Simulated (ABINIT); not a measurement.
# A GW chain in ABINIT: NaHO (R3m), part 3 of 3

Wanted: ground state, empty states, screening and self-energy for NaHO (R3m).

ABINIT 10.8.3; LDA and many-body steps on it, plane waves. Known limits of the many-body steps: not at the basis limit; coarse k mesh.

So far. Step 4 (Empty states on the mesh, 4×4×4 mesh, 25 bands): On this mesh the gap is 3.075 eV. Step 5 (Screening, 4×4×4 mesh, 21 bands, screening to 87.1 eV): Local fields lower ε∞ by 8 %. On a Γ-centred mesh this coarse the value itself is usually too large, while a short band sum pulls it down.

## 6. Self-energy, 4×4×4 mesh, 21 bands, screening to 87.1 eV

The self-energy is evaluated for the states that the input lists, and the levels follow from it, in one-shot runs by the linearised quasiparticle equation.

This step: G0W0 on LDA, plane waves, norm-conserving pseudopotentials.

Input file run.abi:

```
acell 3*1.0 Angstrom
rprim 
  1.905653384186 1.100229494321 2.540512334809
  -1.905653384186 1.100229494321 2.540512334809
  -0.000000000000 -2.200458988704 2.540512334782
ntypat 3
znucl 11 1 8
natom 3
typat 1 2 3
xred 
  0.014030000000 0.014030000000 0.014030000000
  0.613306000000 0.613306000000 0.613306000000
  0.485869000000 0.485869000000 0.485869000000
pp_dirpath "pseudos"
pseudos "Na.upf, H.upf, O.upf"
ecut 38
ngkpt 4 4 4
nshiftk 1
shiftk 0 0 0
kptopt 1
chksymbreak 0
istwfk *1
occopt 1
irdwfk 1
optdriver 4
nband 21
gwcalctyp 0
ecutsigx 38
symsigma 1
nkptgw 1
kptgw 
  0.0000000000 0.0000000000 0.0000000000
bdgw 
  7 11
ecuteps 3.2
irdscr 1
ppmodel 1
indata_prefix "in"
outdata_prefix "out"
tmpdata_prefix "tmp"
```

Started as:

```console
$ OMP_NUM_THREADS=1 mpirun -n 4 abinit run.abi > log
```

Numbers of over 12 decimals in the logs are rounded to 6 here.

Output:

```text
.Version 10.8.3 of ABINIT. v10.8.2 released Aug 2026.

 Symmetries : space group R3 m (#160); Bravais hR (rhombohedral)
[... echo of the input left out ...]
== DATASET  1 ==================================================================
-   mpi_nproc: 4, omp_nthreads: 1 (-1 if OMP is not activated)

--- !DatasetInfo
iteration_state: {dtset: 1, }
dimensions: {natom: 3, nkpt: 13, mband: 21, nsppol: 1, nspinor: 1, nspden: 1, mpw: 2428, }
cutoff_energies: {ecut:  38.0, pawecutdg:  -1.0, }
electrons: {nelect:   1.60000000E+01, charge:   0.00000000E+00, occopt:   1.00000000E+00, tsmear:   1.00000000E-02, }

 SIGMA: Calculation of the GW corrections

 Based on a program developped by R.W. Godby, V. Olevano, G. Onida, and L. Reining.
 Incorporated in ABINIT by V. Olevano, G.-M. Rignanese, and M. Torrent.
.Using double precision arithmetic ; gwpc =  8

[... cell and pseudopotentials left out ...]
--------------------------------------------------------------------------------

 ==== K-mesh for the wavefunctions ====
 Number of points in the irreducible wedge :    13
[... list of points left out ...]
 Together with  6 symmetry operations and time-reversal symmetry
 yields    64 points in the full Brillouin Zone.

 ==== Q-mesh for screening function ====
 Number of points in the irreducible wedge :    13
[... list of points left out ...]
 Together with  6 symmetry operations and time-reversal symmetry
 yields    64 points in the full Brillouin Zone.

 vcoul_init : cutoff-mode = AUXILIARY_FUNCTION
 q-points for optical limit:   1
     1)      0.000010    0.000020    0.000030
 setmesh: FFT mesh size selected  =    36x   36x   36
          total number of points  =        46656

 Number of electrons calculated from density =   16.0000; Expected =   16.0000
 average of density, n =  0.074186
 r_s =    1.4764
 omega_plasma =   26.2735 [eV]

 === KS Band Gaps ===
  >>>> For spin  1
   Minimum direct gap =   3.0749 [eV], located at k-point      :   0.0000  0.0000  0.0000
   Fundamental gap    =   3.0749 [eV], Top of valence bands at :   0.0000  0.0000  0.0000
                                       Bottom of conduction at :   0.0000  0.0000  0.0000
 SIGMA fundamental parameters:
 PLASMON POLE MODEL  1
 number of plane-waves for SigmaX                 2413
 number of plane-waves for SigmaC and W             57
 number of plane-waves for wavefunctions          2413
 number of bands                                    21
 number of independent spin polarizations            1
 number of spinorial components                      1
 number of k-points in IBZ                          13
 number of q-points in IBZ                          13
 number of symmetry operations                       6
 number of k-points in BZ                           64
 number of q-points in BZ                           64
 number of frequencies for dSigma/dE                 9
 frequency step for dSigma/dE [eV]                0.25
 number of omega for Sigma on real axis              0
 max omega for Sigma on real axis  [eV]           0.00
 zcut for avoiding poles [eV]                     0.10

 EPSILON^-1 parameters (SCR file):
 dimension of the eps^-1 matrix on file             57
 dimension of the eps^-1 matrix used                57
 number of plane-waves for wavefunctions          2413
 number of bands                                    21
 number of q-points in IBZ                          13
 number of frequencies                               2
 number of real frequencies                          1
 number of imag frequencies                          1

 matrix elements of self-energy operator (all in [eV])

 Perturbative Calculation

--- !SelfEnergy_ee
iteration_state: {dtset: 1, }
kpoint     : [   0.000,    0.000,    0.000, ]
spin       : 1
KS_gap     :    3.075
QP_gap     :    6.049
Delta_QP_KS:    2.974
data: !SigmaeeData |
     Band     E0 <VxcDFT>   SigX SigC(E0)      Z dSigC/dE  Sig(E)    E-E0       E
        7  -0.702 -18.927 -24.865   4.466   0.787  -0.271 -20.085  -1.158  -1.860
        8  -0.702 -18.927 -24.865   4.466   0.787  -0.271 -20.085  -1.158  -1.860
        9   2.373 -10.279  -5.721  -2.460   0.865  -0.155  -8.464   1.816   4.188
       10  12.151  -7.750  -2.331  -2.872   0.869  -0.151  -5.537   2.214  14.365
       11  12.151  -7.750  -2.331  -2.872   0.869  -0.151  -5.537   2.214  14.365

== END DATASET(S) ==============================================================
================================================================================

 -outvars: echo values of variables after computation  --------
           etotal      0.0000000000E+00
            nband          21
             nkpt          13
          spgroup         160
 [... the other variables as echoed above ...]

 Calculation completed.
```

Elapsed: 2.1 s, on 4 MPI ranks of Arm Neoverse V2, shared host; peak memory 0.11 GiB; 8 s of CPU time.

Numbers from this step:

| Quantity | Value |
| --- | --- |
| G0W0 gap on the points computed | 6.048 eV |
| starting gap on the mesh | 3.075 eV |
| k of the valence top | 0, 0, 0 |
| k of the conduction bottom | 0, 0, 0 |
| Z at the valence top | 0.787 |
| Z at the conduction bottom | 0.865 |
| least direct G0W0 gap on the computed points | 6.048 eV |

The gap on the mesh goes from 3.07 eV to 6.05 eV, a correction of +2.97 eV.

Limits: finite bands, cutoff and mesh; coarse k mesh. v1 is the top filled band, c1 the lowest empty one. Levels before and after the correction, in eV, zero at the valence-band top of each column:

|  | conduction bottom | valence top |
| --- | --- | --- |
| Kohn-Sham | 3.07 | 0.00 |
| G0W0 | 6.05 | 0.00 |

|  | level | energy (eV) |
| --- | --- | --- |
| Kohn-Sham | Γ v2-v1 | 0.000 |
| Kohn-Sham | Γ c1 | 3.075 |
| Kohn-Sham | Γ c2-c3 | 12.854 |
| G0W0 | Γ v2-v1 | 0.000 |
| G0W0 | Γ c1 | 6.048 |
| G0W0 | Γ c2-c3 | 16.225 |

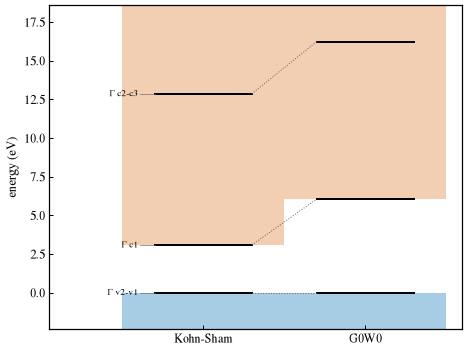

Levels before and after the correction. Shaded: valence and conduction bands.

## 7. Where the time went

Times are wall times on 4 MPI ranks of Arm Neoverse V2, shared host, good to a factor of about two.

| step | time | share | memory (GiB) |
| --- | --- | --- | --- |
| ground state | 7.8 s | 32 % | 0.28 |
| bands along the symmetry lines | 6 s | 25 % | 0.27 |
| empty states on the mesh | 3.7 s | 15 % | 0.25 |
| screening | 4.6 s | 19 % | 0.42 |
| self-energy | 2.1 s | 9 % | 0.11 |

## 8. Results

| Property | Result |
| --- | --- |
| LDA gap | 3.07 eV, direct |
| G0W0 gap on the mesh | 6.05 eV |
| GW settings | 4×4×4 mesh, 21 bands, screening to 87.1 eV, Godby-Needs plasmon pole |
| known limits | not at the basis limit; coarse k mesh |

G0W0 moves the gap on the mesh from 3.07 eV to 6.05 eV (+2.97 eV), with Z of 0.79 and 0.86 at the edges. Local fields lower the RPA ε∞ on this mesh from 2.53 to 2.34; a Γ-centred mesh this coarse tends to raise both, most where the direct gap is narrow, while a short band sum lowers them. Only 1 of the mesh's irreducible points was corrected, so a valley elsewhere could overtake. Bands and cutoff are finite, so the gap is not at the basis limit. The miss can reach some tenths of an eV and take either sign; the mesh is an error of its own. In the G0W0 run levels were corrected at 1 k point alone, so a gap called «on the mesh» is the least over those, and an edge elsewhere would be missed. The 4×4×4 mesh is coarse for this cell, which bears on the long-range parts of exchange and screening.

[Paths, hosts, dates, memory and timing lines, banners, echoed tables and standing remarks are left out of the program output.]

[Logs are printed without paths, hosts, clocks, repeated set-up lines and the standing remarks that a program may print on its own settings, such as how far it seeks lower states.]

[Runs of the session that timed out or met a known fault of the program may be left out.]

[Hosts, paths, dates, database ids (printed as entryN), source tags and the programs' standing remarks are cut or masked in the printed files.]

[G0W0 gaps are taken among the corrected bands and points alone; a level outside them can change the order at an edge.]

[Where the unnamed code stands beside ABINIT at settings called matched, ABINIT's density can come from a denser mesh and the files from another edition; pairs whose starting gaps differed by over 0.03 eV were left out, so agreement reads better than it is.]
